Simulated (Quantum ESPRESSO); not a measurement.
# Angle-resolved view of monolayer HfNCl, strain -3 %, part 2 of 3

How far below the vacuum do the levels of monolayer HfNCl, strain -3 % lie, and where along the normal do they sit? Spin–orbit coupling is left out of the bands unless a step names it.

Quantum ESPRESSO 7.5; DFT, PBEsol, plane waves, ultrasoft GBRV pseudopotentials, scalar-relativistic.

So far, gap on the k-mesh (eV): step 2 (relaxation) 2.39.

**3. Self-consistent run**

The self-consistent run comes first.

Input file scf.in:

```
&control
  calculation = 'scf'
  prefix = 'pes'
  outdir = './tmp'
  pseudo_dir = './pp'
  tprnfor = .true.
/
&system
  ibrav = 0
  nat = 6
  ntyp = 3
  ecutwfc = 40.0
  ecutrho = 200.0
  occupations = 'smearing'
  nbnd = 32
  smearing = 'fd'
  degauss = 0.00147
/
&electrons
  conv_thr = 3.6e-08
  mixing_beta = 0.3
  electron_maxstep = 120
  mixing_mode = 'local-TF'
/
ATOMIC_SPECIES
Cl 35.4500 cl_pbesol_v1.4.uspp.F.UPF
Hf 178.4900 hf_pbesol_v1.uspp.F.UPF
N 14.0070 n_pbesol_v1.2.uspp.F.UPF
CELL_PARAMETERS angstrom
 3.457649170 0.000000000 0.000000000
 -1.728824590 2.994410620 0.000000000
 0.000000000 0.000000000 21.205205690
ATOMIC_POSITIONS crystal
Cl 0.333333330 0.666666670 0.648420070
Hf 0.666666670 0.333333330 0.562905520
N 0.000000000 0.000000000 0.540132970
N 0.666666670 0.333333330 0.459867030
Hf 0.000000000 0.000000000 0.437094480
Cl 0.333333330 0.666666670 0.351579930
K_POINTS automatic
12 12 1 0 0 0
```

Launch:

```bash
> OMP_NUM_THREADS=1 mpirun -n 4 pw.x -nk 4 -in scf.in > scf.out
```

The program printed:

```text
[banner, memory and clock lines left out]
Program PWSCF v.7.5 starts

          URL

     Message from routine setup:
     using ibrav=0 with symmetry is DISCOURAGED, use correct ibrav instead

     G-vector sticks info

     bravais-lattice index     =            0
     lattice parameter (alat)  =       6.5340  a.u.
     unit-cell volume          =    1481.6014 (a.u.)^3
     number of atoms/cell      =            6
     number of atomic types    =            3
     number of electrons       =        48.00
     number of Kohn-Sham states=           32
     kinetic-energy cutoff     =      40.0000  Ry
     charge density cutoff     =     200.0000  Ry
     scf convergence threshold =      3.6E-08
     mixing beta               =       0.3000
     number of iterations used =            8  local-TF  mixing
     Exchange-correlation= SLA  PW   PSX  PSC
                           (   1   4  10   8   0   0   0)

     celldm(1)=   6.534010  celldm(2)=   0.000000  celldm(3)=   0.000000
     celldm(4)=   0.000000  celldm(5)=   0.000000  celldm(6)=   0.000000

     crystal axes: (cart. coord. in units of alat)
               a(1) = (   1.000000   0.000000   0.000000 )
               a(2) = (  -0.500000   0.866025   0.000000 )
               a(3) = (   0.000000   0.000000   6.132839 )

     reciprocal axes: (cart. coord. in units 2 pi/alat)
               b(1) = (  1.000000  0.577351 -0.000000 )
               b(2) = (  0.000000  1.154701  0.000000 )
               b(3) = (  0.000000 -0.000000  0.163057 )

     PseudoPot. # 1 for Cl read from file:
     ./pp/cl_pbesol_v1.4.uspp.F.UPF
     Pseudo is Ultrasoft + core correction, Zval =  7.0
     Generated by new atomic code, or converted to UPF format
     Using radial grid of  909 points,  6 beta functions with:
                l(1) =   0
                l(2) =   0
                l(3) =   1
                l(4) =   1
                l(5) =   2
                l(6) =   2
     Q(r) pseudized with  8 coefficients,  rinner =    1.300   1.300   1.300
                                                       1.300   1.300

     PseudoPot. # 2 for Hf read from file:
     ./pp/hf_pbesol_v1.uspp.F.UPF
     Pseudo is Ultrasoft + core correction, Zval = 12.0
     Generated by new atomic code, or converted to UPF format
     Using radial grid of  921 points,  8 beta functions with:
                l(1) =   0
                l(2) =   0
                l(3) =   0
                l(4) =   1
                l(5) =   1
                l(6) =   2
                l(7) =   2
                l(8) =   3
     Q(r) pseudized with  6 coefficients,  rinner =    1.200   1.200   1.200
                                                       1.200   1.200   1.200
                                                       1.200

     PseudoPot. # 3 for N  read from file:
     ./pp/n_pbesol_v1.2.uspp.F.UPF
     Pseudo is Ultrasoft + core correction, Zval =  5.0
     Generated by new atomic code, or converted to UPF format
     Using radial grid of  729 points,  4 beta functions with:
                l(1) =   0
                l(2) =   0
                l(3) =   1
                l(4) =   1
     Q(r) pseudized with  8 coefficients,  rinner =    0.900   0.900   0.900

     atomic species   valence    mass     pseudopotential
     Cl                7.00    35.45000     Cl( 1.00)
     Hf               12.00   178.49000     Hf( 1.00)
     N                 5.00    14.00700     N ( 1.00)

     12 Sym. Ops., with inversion, found ( 6 have fractional translation)

   Cartesian axes

     site n.     atom                  positions (alat units)
         1        Cl     tau(   1) = (  -0.0000000   0.5773500   3.9766559  )
         2        Hf     tau(   2) = (   0.5000000   0.2886750   3.4522089  )
         3        N      tau(   3) = (   0.0000000   0.0000000   3.3125485  )
         4        N      tau(   4) = (   0.5000000   0.2886750   2.8202905  )
         5        Hf     tau(   5) = (   0.0000000   0.0000000   2.6806301  )
         6        Cl     tau(   6) = (  -0.0000000   0.5773500   2.1561831  )

     number of k points=    19  Fermi-Dirac smearing, width (Ry)=  0.0015
                       cart. coord. in units 2pi/alat
        k(    1) = (   0.0000000   0.0000000   0.0000000), wk =   0.0138889
        k(    2) = (   0.0000000   0.0962251   0.0000000), wk =   0.0833333
        k(    3) = (   0.0000000   0.1924502   0.0000000), wk =   0.0833333
        k(    4) = (   0.0000000   0.2886753   0.0000000), wk =   0.0833333
        k(    5) = (   0.0000000   0.3849004   0.0000000), wk =   0.0833333
        k(    6) = (   0.0000000   0.4811254   0.0000000), wk =   0.0833333
        k(    7) = (   0.0000000  -0.5773505   0.0000000), wk =   0.0416667
        k(    8) = (   0.0833333   0.1443376   0.0000000), wk =   0.0833333
        k(    9) = (   0.0833333   0.2405627   0.0000000), wk =   0.1666667
        k(   10) = (   0.0833333   0.3367878   0.0000000), wk =   0.1666667
        k(   11) = (   0.0833333   0.4330129   0.0000000), wk =   0.1666667
        k(   12) = (   0.0833333   0.5292380   0.0000000), wk =   0.1666667
        k(   13) = (   0.1666667   0.2886753   0.0000000), wk =   0.0833333
        k(   14) = (   0.1666667   0.3849004   0.0000000), wk =   0.1666667
        k(   15) = (   0.1666667   0.4811254   0.0000000), wk =   0.1666667
        k(   16) = (   0.1666667   0.5773505   0.0000000), wk =   0.0833333
        k(   17) = (   0.2500000   0.4330129   0.0000000), wk =   0.0833333
        k(   18) = (   0.2500000   0.5292380   0.0000000), wk =   0.1666667
        k(   19) = (   0.3333333   0.5773505   0.0000000), wk =   0.0277778

     Dense  grid:    70819 G-vectors     FFT dimensions: (  30,  30, 192)

     Smooth grid:    50591 G-vectors     FFT dimensions: (  27,  27, 162)

     Check: negative core charge=   -0.000017

     Initial potential from superposition of free atoms

     starting charge      44.0000, renormalised to      48.0000

     negative rho (up, down):  2.540E-01 0.000E+00
     Starting wfcs are   42 randomized atomic wfcs

     per-process dynamical memory:    84.0 Mb

     Self-consistent Calculation

     iteration #  1     ecut=    40.00 Ry     beta= 0.30
     Davidson diagonalization with overlap
     ethr =  1.00E-02,  avg # of iterations =  2.6

     negative rho (up, down):  2.360E-01 0.000E+00

     total energy              =    -425.51862402 Ry
     estimated scf accuracy    <      15.15492652 Ry

     iteration #  2     ecut=    40.00 Ry     beta= 0.30
     Davidson diagonalization with overlap
     ethr =  1.00E-02,  avg # of iterations =  1.0

[...]
iteration # 12     ecut=    40.00 Ry     beta= 0.30
     Davidson diagonalization with overlap
     ethr =  1.52E-05,  avg # of iterations =  5.5

     negative rho (up, down):  2.563E-01 0.000E+00

     total energy              =    -424.50805116 Ry
     estimated scf accuracy    <       0.00882113 Ry

     iteration # 13     ecut=    40.00 Ry     beta= 0.30
     Davidson diagonalization with overlap
     ethr =  1.52E-05,  avg # of iterations =  3.6

     negative rho (up, down):  2.518E-01 0.000E+00

     total energy              =    -424.50995459 Ry
     estimated scf accuracy    <       0.00040253 Ry

     iteration # 14     ecut=    40.00 Ry     beta= 0.30
     Davidson diagonalization with overlap
     ethr =  8.39E-07,  avg # of iterations =  6.4

     negative rho (up, down):  2.452E-01 0.000E+00

     total energy              =    -424.50936974 Ry
     estimated scf accuracy    <       0.00163703 Ry

     iteration # 15     ecut=    40.00 Ry     beta= 0.30
     Davidson diagonalization with overlap
     ethr =  8.39E-07,  avg # of iterations =  4.6

     negative rho (up, down):  2.435E-01 0.000E+00

     total energy              =    -424.50977006 Ry
     estimated scf accuracy    <       0.00033165 Ry

     iteration # 16     ecut=    40.00 Ry     beta= 0.30
     Davidson diagonalization with overlap
     ethr =  6.91E-07,  avg # of iterations =  2.1

     negative rho (up, down):  2.432E-01 0.000E+00

     total energy              =    -424.50981845 Ry
     estimated scf accuracy    <       0.00000735 Ry

     iteration # 17     ecut=    40.00 Ry     beta= 0.30
     Davidson diagonalization with overlap
     ethr =  1.53E-08,  avg # of iterations =  4.7

     negative rho (up, down):  2.434E-01 0.000E+00

     total energy              =    -424.50982207 Ry
     estimated scf accuracy    <       0.00001847 Ry

     iteration # 18     ecut=    40.00 Ry     beta= 0.30
     Davidson diagonalization with overlap
     ethr =  1.53E-08,  avg # of iterations =  3.2

     negative rho (up, down):  2.433E-01 0.000E+00

     total energy              =    -424.50982510 Ry
     estimated scf accuracy    <       0.00000018 Ry

     iteration # 19     ecut=    40.00 Ry     beta= 0.30
     Davidson diagonalization with overlap
     ethr =  3.70E-10,  avg # of iterations =  4.5

     negative rho (up, down):  2.433E-01 0.000E+00

     total energy              =    -424.50982513 Ry
     estimated scf accuracy    <       0.00000075 Ry

     iteration # 20     ecut=    40.00 Ry     beta= 0.30
     Davidson diagonalization with overlap
     ethr =  3.70E-10,  avg # of iterations =  3.4

     negative rho (up, down):  2.433E-01 0.000E+00

     total energy              =    -424.50982519 Ry
     estimated scf accuracy    <       0.00000004 Ry

     iteration # 21     ecut=    40.00 Ry     beta= 0.30
     Davidson diagonalization with overlap
     ethr =  9.28E-11,  avg # of iterations =  4.1

     negative rho (up, down):  2.433E-01 0.000E+00

     total energy              =    -424.50982520 Ry
     estimated scf accuracy    <       0.00000010 Ry

     iteration # 22     ecut=    40.00 Ry     beta= 0.30
     Davidson diagonalization with overlap
     ethr =  9.28E-11,  avg # of iterations =  2.7

     negative rho (up, down):  2.433E-01 0.000E+00

     End of self-consistent calculation

          k = 0.0000 0.0000 0.0000 (  6381 PWs)   bands (ev):

   -60.3266 -60.3070 -29.3603 -28.9900 -28.9872 -28.9872 -28.9281 -28.9280
   -15.0284 -14.7577 -13.2021 -12.3984  -4.1006  -3.7570  -3.7570  -3.4054
    -3.1695  -3.1695  -2.2731  -0.9468  -0.9468  -0.9078  -0.9078   0.4156
     3.9225   3.9225   4.4687   4.9867   4.9867   5.0727   5.4836   5.9013

          k = 0.0000 0.0962 0.0000 (  6397 PWs)   bands (ev):

   -60.3252 -60.3062 -29.3548 -29.0337 -28.9949 -28.9750 -28.9550 -28.9334
   -14.9541 -14.7088 -13.1694 -12.3592  -4.0920  -4.0820  -3.6897  -3.3669
    -3.0500  -3.0254  -2.0906  -1.3121  -1.1341  -1.0769  -0.9140   0.3829
     3.9718   3.9817   4.4238   5.0549   5.2652   5.3784   5.6687   6.0237

          k = 0.0000 0.1925 0.0000 (  6369 PWs)   bands (ev):

   -60.3215 -60.3042 -29.3425 -29.1189 -29.0243 -29.0154 -28.9740 -28.9479
   -14.7572 -14.5791 -13.0708 -12.2542  -4.4191  -4.0512  -3.6281  -3.5014
    -2.7285  -2.7240  -2.0620  -1.8425  -1.5334  -1.3193  -0.9995   0.1958
     4.0701   4.1293   4.5818   5.2262   5.7353   5.9843   6.1317   6.4436

          k = 0.0000 0.2887 0.0000 (  6329 PWs)   bands (ev):

   -60.3163 -60.3017 -29.3410 -29.2288 -29.0972 -29.0427 -28.9805 -28.9679
   -14.5076 -14.4098 -12.9058 -12.1179  -4.6417  -4.0183  -3.7251  -3.2403
    -3.1225  -2.6512  -2.3079  -1.7894  -1.5765  -1.4866  -1.0527  -0.0801
     4.2681   4.3285   4.8121   5.4303   5.9809   6.5291   6.6792   7.0516

          k = 0.0000 0.3849 0.0000 (  6314 PWs)   bands (ev):

[...]
k = 0.0000 0.4811 0.0000 (  6304 PWs)   bands (ev):

[...]
k = 0.0000-0.5774 0.0000 (  6314 PWs)   bands (ev):

[...]
k = 0.0833 0.1443 0.0000 (  6377 PWs)   bands (ev):

[...]
k = 0.0833 0.2406 0.0000 (  6349 PWs)   bands (ev):

[...]
k = 0.0833 0.3368 0.0000 (  6338 PWs)   bands (ev):

[...]
k = 0.0833 0.4330 0.0000 (  6319 PWs)   bands (ev):

[...]
k = 0.0833 0.5292 0.0000 (  6297 PWs)   bands (ev):

[...]
k = 0.1667 0.2887 0.0000 (  6339 PWs)   bands (ev):

[...]
k = 0.1667 0.3849 0.0000 (  6324 PWs)   bands (ev):

[...]
k = 0.1667 0.4811 0.0000 (  6320 PWs)   bands (ev):

[...]
k = 0.1667 0.5774 0.0000 (  6302 PWs)   bands (ev):

[...]
k = 0.2500 0.4330 0.0000 (  6337 PWs)   bands (ev):

[...]
k = 0.2500 0.5292 0.0000 (  6317 PWs)   bands (ev):

   -60.3014 -60.2980 -29.3909 -29.3803 -29.2233 -29.1283 -29.0601 -29.0224
   -14.0320 -14.0300 -12.1688 -11.9275  -4.6914  -4.0676  -3.7703  -3.4603
    -3.0951  -3.0423  -3.0266  -2.1343  -1.7152  -1.4099  -0.7778   0.0079
     2.9992   4.0166   5.5948   5.7111   6.3920   6.6289   7.2465   7.8339

          k = 0.3333 0.5774 0.0000 (  6324 PWs)   bands (ev):

   -60.2992 -60.2992 -29.3731 -29.3731 -29.2575 -29.1510 -29.0413 -29.0413
   -14.0098 -14.0065 -12.0148 -12.0148  -4.3548  -4.3548  -3.5571  -3.5114
    -3.5114  -2.9240  -2.9041  -2.0536  -2.0536  -1.0885  -1.0885   0.0545
     2.8072   3.8225   5.6505   5.6505   6.6164   6.8252   7.6087   7.6087

     the Fermi energy is     1.6064 ev

!    total energy              =    -424.50982520 Ry
     estimated scf accuracy    <          8.3E-09 Ry
     smearing contrib. (-TS)   =       0.00000000 Ry
     internal energy E=F+TS    =    -424.50982520 Ry

     The total energy is F=E-TS. E is the sum of the following terms:
     one-electron contribution =   -2375.89322327 Ry
     hartree contribution      =    1193.79025178 Ry
     xc contribution           =    -180.43565940 Ry
     ewald contribution        =     938.02880569 Ry

     convergence has been achieved in  22 iterations

     negative rho (up, down):  2.433E-01 0.000E+00

     Forces acting on atoms (cartesian axes, Ry/au):

     atom    1 type  1   force =     0.00000000   -0.00000000    0.00245151
     atom    2 type  2   force =     0.00000000    0.00000000    0.00165036
     atom    3 type  3   force =     0.00000000   -0.00000000    0.00134833
     atom    4 type  3   force =     0.00000000    0.00000000   -0.00134833
     atom    5 type  2   force =     0.00000000    0.00000000   -0.00165036
     atom    6 type  1   force =     0.00000000    0.00000000   -0.00245151

     Total force =     0.004594     Total SCF correction =     0.000249

     XML data file, charge density, pseudopotentials, collected wavefunctions

                                        0.00s GPU  (     514 calls)
```

The job ended after 1.7 min (4 MPI ranks of Intel Xeon at 2.70GHz, shared host).

This step gave:

| Quantity | Value |
| --- | --- |
| free energy | -5775.7504 eV |
| Fermi energy | 1.606 eV |

**4. Planar potential and vacuum level**

pp.x writes the bare plus Hartree potential and average.x takes its planar mean, whose flat part in the vacuum is the vacuum level.

Input file pp.in:

```
&inputpp
  prefix = 'pes'
  outdir = './tmp'
  filplot = 'v.dat'
  plot_num = 11
/
```

Input file average.in:

```
1
v.dat
1.0
400
3
3.779
```

Launch:

```bash
> OMP_NUM_THREADS=1 pp.x -in pp.in > pp.out
> OMP_NUM_THREADS=1 average.x < average.in > average.out
```

The program printed:

```text
[banner, memory and clock lines left out]
Program POST-PROC v.7.5 starts

          URL

     ./tmp/pes.save/

     IMPORTANT: XC functional enforced from input :
     Exchange-correlation= PBESOL
                           (   1   4  10   8   0   0   0)
     Any further DFT definition will be discarded
     Please, verify this is what you really want

     G-vector sticks info

     Check: negative core charge=   -0.000017

     negative rho (up, down):  2.433E-01 0.000E+00

     Calling punch_plot, plot_num =  11
     Writing data to file  v.dat
     Message from routine chdens:
     namelist plot not found or invalid, exiting
```

Elapsed: 5 s, on 1 MPI rank.

Numbers from this step:

| Property | Result |
| --- | --- |
| ionisation potential, upper face | 6.465 eV |
| upper vacuum level less the lowest empty level (Kohn–Sham affinity) | 4.073 eV |
| ionisation potential, lower face | 6.465 eV |

The planar mean, electrostatic potential oscillates, so the rows of the table below give means over windows of 2 Å about each position, cut where the curve ends. Its maxima inside the range that stand out by 2 % of the span (Å: eV): 8.2: -1.56, 10.6: 1.39, 13.0: -1.56. Its minima: 7.5: -11.8, 9.7: -12.5, 11.5: -12.5, 13.7: -11.8.

From the valence-band maximum. Table of planar mean, electrostatic potential by z; means over each step:

```tsv
z (Å)	planar mean, electrostatic potential (eV)
0	6.46
2	6.46
4	6.46
6	5.12
8	-5.71
10	-5.15
12	-6.54
14	-3.00
16	6.38
18	6.46
20	6.46
```

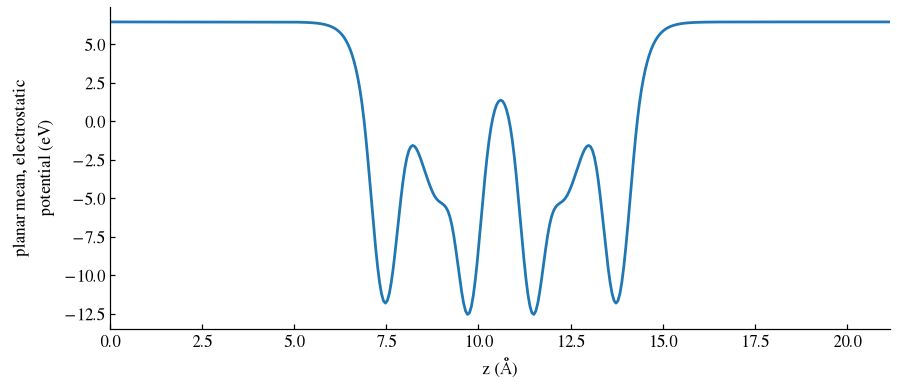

Planar mean, electrostatic potential, plotted against z.

(Continued in part 3 of 3.)

[Logs are printed without paths, hosts, clocks, repeated set-up lines and the standing remarks that a program may print on its own settings, such as how far it seeks lower states.]

[Hosts, paths, dates, database ids (printed as entryN), source tags and the programs' standing remarks are cut or masked in the printed files.]

[Maps of the electrostatic potential energy from the unnamed code leave out the sawtooth potential of an applied field or a dipole correction, so their vacuum need not be flat; work functions include it.]
